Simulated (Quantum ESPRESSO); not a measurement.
# Collinear magnetic orders of Fe3Ge with Quantum ESPRESSO, part 2 of 2

Does Fe3Ge prefer parallel or opposed moments, or none?

Quantum ESPRESSO 7.5; PBE; plane waves with GBRV 1.5 PBE potentials, no spin-orbit coupling.

So far, absolute magnetization (μB): step 2 (run 1 (ferro +++)) 7.19.

### 4. Run 3 (antiferro q=(0,0,1/2) +−+−−+)

This order needs a doubled cell of 8 atoms.

Contents of pw.in:

```
&CONTROL
  calculation = 'scf'
  prefix = 'pwscf'
  outdir = './tmp'
  pseudo_dir = './pseudo'
  disk_io = 'nowf'
/
&SYSTEM
  ibrav = 0
  celldm(1) = 8
  nat = 8
  ntyp = 3
  ecutwfc = 40
  ecutrho = 280
  nbnd = 77
  occupations = 'smearing'
  smearing = 'fd'
  degauss = 0.00367493
  nspin = 2
  starting_magnetization(1) = 0.175
  starting_magnetization(2) = -0.175
  starting_magnetization(3) = 0
/
&ELECTRONS
  conv_thr = 1.6d-08
  electron_maxstep = 150
  mixing_beta = 0.3
/
ATOMIC_SPECIES
Fe1    55.8450 fe_pbe_v1.5.uspp.F.UPF
Fe2    55.8450 fe_pbe_v1.5.uspp.F.UPF
Ge     72.6300 ge_pbe_v1.4.uspp.F.UPF
CELL_PARAMETERS alat
   0.8646679327313    0.0000000000000    0.0000000000000
   0.0000000000000    0.8646679327313    0.0000000000000
   0.0000000000000    0.0000000000000    1.7293358654626
ATOMIC_POSITIONS crystal
Fe1     0.0000000000    0.5000000000    0.2500000000
Fe2     0.0000000000    0.5000000000    0.7500000000
Fe1     0.5000000000    0.5000000000    0.0000000000
Fe2     0.5000000000    0.5000000000    0.5000000000
Fe2     0.5000000000    0.0000000000    0.2500000000
Fe1     0.5000000000    0.0000000000    0.7500000000
Ge      0.0000000000    0.0000000000    0.0000000000
Ge      0.0000000000    0.0000000000    0.5000000000
K_POINTS automatic
8 8 4 0 0 0
```

The run is started by

```
OMP_NUM_THREADS=1 mpirun -n 4 pw.x -nk 4 -in pw.in > pw.out
```

What it wrote:

```text
     [... lines left out ...]
Program PWSCF v.7.5 starts
     [... lines left out ...]
     number of atoms/cell      =            8
     [... lines left out ...]
     number of electrons       =       124.00
     number of Kohn-Sham states=           77
     kinetic-energy cutoff     =      40.0000  Ry
     charge density cutoff     =     280.0000  Ry
     scf convergence threshold =      1.6E-08
     [... lines left out ...]
      8 Sym. Ops. (no inversion) found
     [... lines left out ...]
     number of k points=    45  Fermi-Dirac smearing, width (Ry)=  0.0037
     [... lines left out ...]
     iteration # 22     ecut=    40.00 Ry     beta= 0.30
     [... lines left out ...]
     Magnetic moment per site  (integrated on atomic sphere of radius R)
     atom   1 (R=0.252)  charge= 14.6752  magn=  2.0745
     atom   2 (R=0.252)  charge= 14.6752  magn= -2.0743
     atom   3 (R=0.252)  charge= 14.6677  magn=  2.1570
     atom   4 (R=0.252)  charge= 14.6686  magn= -2.1571
     atom   5 (R=0.252)  charge= 14.6752  magn= -2.0743
     atom   6 (R=0.252)  charge= 14.6752  magn=  2.0745
     atom   7 (R=0.252)  charge= 12.2127  magn= -0.0166
     atom   8 (R=0.252)  charge= 12.2136  magn=  0.0166
     [... lines left out ...]
     the Fermi energy is    17.4015 ev
!    total energy              =   -1929.34571295 Ry
     estimated scf accuracy    <       0.00000001 Ry
     smearing contrib. (-TS)   =      -0.00620271 Ry
     [... lines left out ...]
     total magnetization       =     0.00 Bohr mag/cell
     absolute magnetization    =    13.11 Bohr mag/cell
     convergence has been achieved in  22 iterations
```

Elapsed: 2.7 min, on 4 MPI ranks of Intel Xeon Platinum 8488C (Sapphire Rapids), shared host; peak memory 0.85 GiB.

Spin moment in the atom's sphere by atom:

```
atom  spin moment in the atom's sphere (μB)
 Fe1                                   2.07
 Fe2                                  -2.07
 Fe3                                   2.16
 Fe4                                  -2.16
 Fe5                                  -2.07
 Fe6                                   2.07
 Ge7                                  -0.02
 Ge8                                   0.02
```

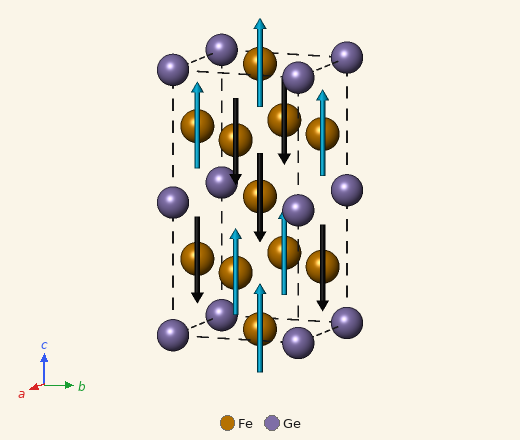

Spin moment in the atom's sphere as arrows, the longest 2.16 μB. Up and down stand for the sign. Arrows give size and sign along the axis of quantisation, drawn up and down the page. The two directions have two colours. Some periodic images of atoms are drawn too.

Numbers from this step:

| Property | Result |
| --- | --- |
| smearing term TS | 0.08439 eV |
| magnetization | 0 μB |
| absolute magnetization | 13.11 μB |
| final state | antiferromagnetic |

### 5. Run 4 (antiferro q=(1/2,1/2,1/2) +−+−+−)

This order needs a doubled cell of 8 atoms.

Contents of pw.in:

```
&CONTROL
  calculation = 'scf'
  prefix = 'pwscf'
  outdir = './tmp'
  pseudo_dir = './pseudo'
  disk_io = 'nowf'
/
&SYSTEM
  ibrav = 0
  celldm(1) = 8
  nat = 8
  ntyp = 3
  ecutwfc = 40
  ecutrho = 280
  nbnd = 77
  occupations = 'smearing'
  smearing = 'fd'
  degauss = 0.00367493
  nspin = 2
  starting_magnetization(1) = 0.175
  starting_magnetization(2) = -0.175
  starting_magnetization(3) = 0
/
&ELECTRONS
  conv_thr = 1.6d-08
  electron_maxstep = 150
  mixing_beta = 0.3
/
ATOMIC_SPECIES
Fe1    55.8450 fe_pbe_v1.5.uspp.F.UPF
Fe2    55.8450 fe_pbe_v1.5.uspp.F.UPF
Ge     72.6300 ge_pbe_v1.4.uspp.F.UPF
CELL_PARAMETERS alat
   1.7293358654626    0.0000000000000    0.0000000000000
   0.8646679327313    0.8646679327313    0.0000000000000
   0.8646679327313    0.0000000000000    0.8646679327313
ATOMIC_POSITIONS crystal
Fe1     0.5000000000    0.5000000000    0.5000000000
Fe2     0.0000000000    0.5000000000    0.5000000000
Fe1     0.0000000000    0.5000000000    0.0000000000
Fe2     0.5000000000    0.5000000000    0.0000000000
Fe1     0.0000000000    0.0000000000    0.5000000000
Fe2     0.5000000000    0.0000000000    0.5000000000
Ge      0.0000000000    0.0000000000    0.0000000000
Ge      0.5000000000    0.0000000000    0.0000000000
K_POINTS automatic
4 8 8 0 0 0
```

What it wrote:

```text
     [... lines left out ...]
Program PWSCF v.7.5 starts
     [... lines left out ...]
     number of atoms/cell      =            8
     [... lines left out ...]
     number of electrons       =       124.00
     number of Kohn-Sham states=           77
     kinetic-energy cutoff     =      40.0000  Ry
     charge density cutoff     =     280.0000  Ry
     scf convergence threshold =      1.6E-08
     [... lines left out ...]
     12 Sym. Ops., with inversion, found
     [... lines left out ...]
     number of k points=    35  Fermi-Dirac smearing, width (Ry)=  0.0037
     [... lines left out ...]
     iteration # 14     ecut=    40.00 Ry     beta= 0.30
     [... lines left out ...]
     Magnetic moment per site  (integrated on atomic sphere of radius R)
     atom   1 (R=0.252)  charge= 14.6692  magn=  2.1470
     atom   2 (R=0.252)  charge= 14.6691  magn= -2.1470
     atom   3 (R=0.252)  charge= 14.6691  magn=  2.1470
     atom   4 (R=0.252)  charge= 14.6692  magn= -2.1471
     atom   5 (R=0.252)  charge= 14.6691  magn=  2.1470
     atom   6 (R=0.252)  charge= 14.6692  magn= -2.1471
     atom   7 (R=0.252)  charge= 12.2185  magn= -0.0002
     atom   8 (R=0.252)  charge= 12.2187  magn=  0.0003
     [... lines left out ...]
     the Fermi energy is    17.2549 ev
!    total energy              =   -1929.36688112 Ry
     estimated scf accuracy    <       0.00000001 Ry
     smearing contrib. (-TS)   =      -0.00481291 Ry
     [... lines left out ...]
     total magnetization       =    -0.00 Bohr mag/cell
     absolute magnetization    =    13.45 Bohr mag/cell
     convergence has been achieved in  14 iterations
```

The job ended after 1.8 min (4 MPI ranks; peak memory 0.81 GiB; 7.3 min of CPU time).

Numbers from this step:

| Item | Value |
| --- | --- |
| smearing term TS | 0.06548 eV |
| magnetization | 0 μB |
| absolute magnetization | 13.45 μB |
| final state | antiferromagnetic |
| largest moment | 2.147 μB |

### 6. Start 5: ferri ++−

Contents of pw.in:

```
&CONTROL
  calculation = 'scf'
  prefix = 'pwscf'
  outdir = './tmp'
  pseudo_dir = './pseudo'
  disk_io = 'nowf'
/
&SYSTEM
  ibrav = 0
  celldm(1) = 8
  nat = 4
  ntyp = 3
  ecutwfc = 40
  ecutrho = 280
  nbnd = 42
  occupations = 'smearing'
  smearing = 'fd'
  degauss = 0.00367493
  nspin = 2
  starting_magnetization(1) = 0.175
  starting_magnetization(2) = -0.175
  starting_magnetization(3) = 0
/
&ELECTRONS
  conv_thr = 8d-09
  electron_maxstep = 150
  mixing_beta = 0.3
/
ATOMIC_SPECIES
Fe1    55.8450 fe_pbe_v1.5.uspp.F.UPF
Fe2    55.8450 fe_pbe_v1.5.uspp.F.UPF
Ge     72.6300 ge_pbe_v1.4.uspp.F.UPF
CELL_PARAMETERS alat
   0.8646679327313    0.0000000000000    0.0000000000000
   0.0000000000000    0.8646679327313    0.0000000000000
   0.0000000000000    0.0000000000000    0.8646679327313
ATOMIC_POSITIONS crystal
Fe1     0.0000000000    0.5000000000    0.5000000000
Fe1     0.5000000000    0.5000000000    0.0000000000
Fe2     0.5000000000    0.0000000000    0.5000000000
Ge      0.0000000000    0.0000000000    0.0000000000
K_POINTS automatic
8 8 8 0 0 0
```

What it wrote:

```text
     [... lines left out ...]
Program PWSCF v.7.5 starts
     [... lines left out ...]
     number of atoms/cell      =            4
     [... lines left out ...]
     number of electrons       =        62.00
     number of Kohn-Sham states=           42
     kinetic-energy cutoff     =      40.0000  Ry
     charge density cutoff     =     280.0000  Ry
     scf convergence threshold =      8.0E-09
     [... lines left out ...]
     16 Sym. Ops., with inversion, found
     [... lines left out ...]
     number of k points=    75  Fermi-Dirac smearing, width (Ry)=  0.0037
     [... lines left out ...]
     iteration # 18     ecut=    40.00 Ry     beta= 0.30
     [... lines left out ...]
     Magnetic moment per site  (integrated on atomic sphere of radius R)
     atom   1 (R=0.252)  charge= 14.6649  magn=  2.2960
     atom   2 (R=0.252)  charge= 14.6649  magn=  2.2960
     atom   3 (R=0.252)  charge= 14.6819  magn= -1.9790
     atom   4 (R=0.252)  charge= 12.2166  magn= -0.0298
     [... lines left out ...]
     the Fermi energy is    17.4735 ev
!    total energy              =    -964.67080725 Ry
     estimated scf accuracy    <          3.6E-09 Ry
     smearing contrib. (-TS)   =      -0.00306440 Ry
     [... lines left out ...]
     total magnetization       =     2.56 Bohr mag/cell
     absolute magnetization    =     6.84 Bohr mag/cell
     convergence has been achieved in  18 iterations
```

It took 47 s on 4 MPI ranks; peak memory 0.52 GiB; 3.1 min of CPU time.

Read from the output:

```yaml
smearing_term_ts: 0.04169 eV
magnetization: 2.557 μB
absolute_magnetization: 6.841 μB
final_state: ferrimagnetic
largest_moment: 2.296 μB
```

### 7. Start 6: antiferro q=(0,0,1/2) +−+−+−

The cell is doubled to 8 atoms to hold this order.

Contents of pw.in:

```
&CONTROL
  calculation = 'scf'
  prefix = 'pwscf'
  outdir = './tmp'
  pseudo_dir = './pseudo'
  disk_io = 'nowf'
/
&SYSTEM
  ibrav = 0
  celldm(1) = 8
  nat = 8
  ntyp = 3
  ecutwfc = 40
  ecutrho = 280
  nbnd = 77
  occupations = 'smearing'
  smearing = 'fd'
  degauss = 0.00367493
  nspin = 2
  starting_magnetization(1) = 0.175
  starting_magnetization(2) = -0.175
  starting_magnetization(3) = 0
/
&ELECTRONS
  conv_thr = 1.6d-08
  electron_maxstep = 150
  mixing_beta = 0.3
/
ATOMIC_SPECIES
Fe1    55.8450 fe_pbe_v1.5.uspp.F.UPF
Fe2    55.8450 fe_pbe_v1.5.uspp.F.UPF
Ge     72.6300 ge_pbe_v1.4.uspp.F.UPF
CELL_PARAMETERS alat
   0.8646679327313    0.0000000000000    0.0000000000000
   0.0000000000000    0.8646679327313    0.0000000000000
   0.0000000000000    0.0000000000000    1.7293358654626
ATOMIC_POSITIONS crystal
Fe1     0.0000000000    0.5000000000    0.2500000000
Fe2     0.0000000000    0.5000000000    0.7500000000
Fe1     0.5000000000    0.5000000000    0.0000000000
Fe2     0.5000000000    0.5000000000    0.5000000000
Fe1     0.5000000000    0.0000000000    0.2500000000
Fe2     0.5000000000    0.0000000000    0.7500000000
Ge      0.0000000000    0.0000000000    0.0000000000
Ge      0.0000000000    0.0000000000    0.5000000000
K_POINTS automatic
8 8 4 0 0 0
```

What it wrote:

```text
     [... lines left out ...]
Program PWSCF v.7.5 starts
     [... lines left out ...]
     number of atoms/cell      =            8
     [... lines left out ...]
     number of electrons       =       124.00
     number of Kohn-Sham states=           77
     kinetic-energy cutoff     =      40.0000  Ry
     charge density cutoff     =     280.0000  Ry
     scf convergence threshold =      1.6E-08
     [... lines left out ...]
      8 Sym. Ops. (no inversion) found
     [... lines left out ...]
     number of k points=    45  Fermi-Dirac smearing, width (Ry)=  0.0037
     [... lines left out ...]
     iteration # 22     ecut=    40.00 Ry     beta= 0.30
     [... lines left out ...]
     Magnetic moment per site  (integrated on atomic sphere of radius R)
     atom   1 (R=0.252)  charge= 14.6690  magn=  2.3319
     atom   2 (R=0.252)  charge= 14.6690  magn= -2.3319
     atom   3 (R=0.252)  charge= 14.6743  magn=  2.1757
     atom   4 (R=0.252)  charge= 14.6751  magn= -2.1758
     atom   5 (R=0.252)  charge= 14.6690  magn=  2.3319
     atom   6 (R=0.252)  charge= 14.6690  magn= -2.3319
     atom   7 (R=0.252)  charge= 12.2160  magn= -0.0164
     atom   8 (R=0.252)  charge= 12.2168  magn=  0.0164
     [... lines left out ...]
     the Fermi energy is    17.4212 ev
!    total energy              =   -1929.38635444 Ry
     estimated scf accuracy    <          7.3E-09 Ry
     smearing contrib. (-TS)   =      -0.00654483 Ry
     [... lines left out ...]
     total magnetization       =    -0.00 Bohr mag/cell
     absolute magnetization    =    14.28 Bohr mag/cell
     convergence has been achieved in  22 iterations
```

It took 2.6 min on 4 MPI ranks; peak memory 0.85 GiB; 10 min of CPU time.

This step gave:

```yaml
smearing_term_ts: 0.08905 eV
magnetization: 0 μB
absolute_magnetization: 14.28 μB
final_state: antiferromagnetic
largest_moment: 2.332 μB
```

### 8. Run 7 (no spin polarisation)

Contents of pw.in:

```
&CONTROL
  calculation = 'scf'
  prefix = 'pwscf'
  outdir = './tmp'
  pseudo_dir = './pseudo'
  disk_io = 'nowf'
/
&SYSTEM
  ibrav = 0
  celldm(1) = 8
  nat = 4
  ntyp = 2
  ecutwfc = 40
  ecutrho = 280
  nbnd = 41
  occupations = 'smearing'
  smearing = 'fd'
  degauss = 0.00367493
/
&ELECTRONS
  conv_thr = 8d-09
  electron_maxstep = 150
  mixing_beta = 0.3
/
ATOMIC_SPECIES
Fe     55.8450 fe_pbe_v1.5.uspp.F.UPF
Ge     72.6300 ge_pbe_v1.4.uspp.F.UPF
CELL_PARAMETERS alat
   0.8646679327313    0.0000000000000    0.0000000000000
   0.0000000000000    0.8646679327313    0.0000000000000
   0.0000000000000    0.0000000000000    0.8646679327313
ATOMIC_POSITIONS crystal
Fe      0.0000000000    0.5000000000    0.5000000000
Fe      0.5000000000    0.5000000000    0.0000000000
Fe      0.5000000000    0.0000000000    0.5000000000
Ge      0.0000000000    0.0000000000    0.0000000000
K_POINTS automatic
8 8 8 0 0 0
```

What it wrote:

```text
     [... lines left out ...]
Program PWSCF v.7.5 starts
     [... lines left out ...]
     number of atoms/cell      =            4
     [... lines left out ...]
     number of electrons       =        62.00
     number of Kohn-Sham states=           41
     kinetic-energy cutoff     =      40.0000  Ry
     charge density cutoff     =     280.0000  Ry
     scf convergence threshold =      8.0E-09
     [... lines left out ...]
     48 Sym. Ops., with inversion, found
     [... lines left out ...]
     number of k points=    35  Fermi-Dirac smearing, width (Ry)=  0.0037
     [... lines left out ...]
     iteration # 11     ecut=    40.00 Ry     beta= 0.30
     [... lines left out ...]
     the Fermi energy is    16.9760 ev
!    total energy              =    -964.60911364 Ry
     estimated scf accuracy    <          4.5E-09 Ry
     smearing contrib. (-TS)   =      -0.00770253 Ry
     [... lines left out ...]
     convergence has been achieved in  11 iterations
```

It took 8.9 s on 4 MPI ranks; peak memory 0.38 GiB; 35 s of CPU time.

Read from the output:

```yaml
smearing_term_ts: 0.1048 eV
final_state: non-magnetic (no spin polarisation)
```

### 9. Energies of the orders

An order is kept where moments of 0.15 μB or more survive with the typed signs; meshes match where a doubled cell samples the same k points as the first cell.

Ferrimagnetic means that a moment over 0.15 μB on a transition or rare-earth metal, induced ones included, opposes the net moment. Orders:

```
                           start        final state  typed order kept  energy over the lowest (meV a seeded atom)  largest site moment (μB)  net moment (μB a cell of the first run)  mesh matched  CPU time (s)
                       ferro +++      ferromagnetic               yes                                           0                     2.288                                    6.632           yes         88.94
  antiferro q=(0,1/2,1/2) +-+-+-  antiferromagnetic               yes                                       147.2                     2.217                                        0           yes          1035
    antiferro q=(0,0,1/2) +-+--+  antiferromagnetic               yes                                       200.9                     2.157                                        0           yes         640.2
antiferro q=(1/2,1/2,1/2) +-+-+-  antiferromagnetic               yes                                       152.9                     2.147                                        0           yes         436.9
                       ferri ++-      ferrimagnetic               yes                                       210.1                     2.296                                    2.557           yes         188.8
    antiferro q=(0,0,1/2) +-+-+-  antiferromagnetic               yes                                       108.7                     2.332                                        0           yes         625.3
            no spin polarisation       non-magnetic                 -                                       489.9                         0                                        0           yes         34.51
```

### 10. Summary of results

| Property | Result |
| --- | --- |
| lowest state found | ferromagnetic (from ferro +++) |
| largest site moment | 2.29 μB |
| next state with moments | antiferromagnetic, 109 meV a seeded atom higher |
| state without moments | 490 meV a seeded atom higher |

**Reading.** Only these 7 starts were compared; other wavevectors, canted and longer-period orders were not.

[Logs and program files are shortened in this print: banners, set-up blocks, solver, clock and traceback lines can be left out without a mark of their own.]

[Logs are printed without paths, hosts, clocks, repeated set-up lines and the standing remarks that a program may print on its own settings, such as how far it seeks lower states.]

[Hosts, paths, dates, database ids (printed as entryN), source tags and the programs' standing remarks are cut or masked in the printed files.]

[Where a cell is said to come from a database of computed structures, the database is the Materials Project.]
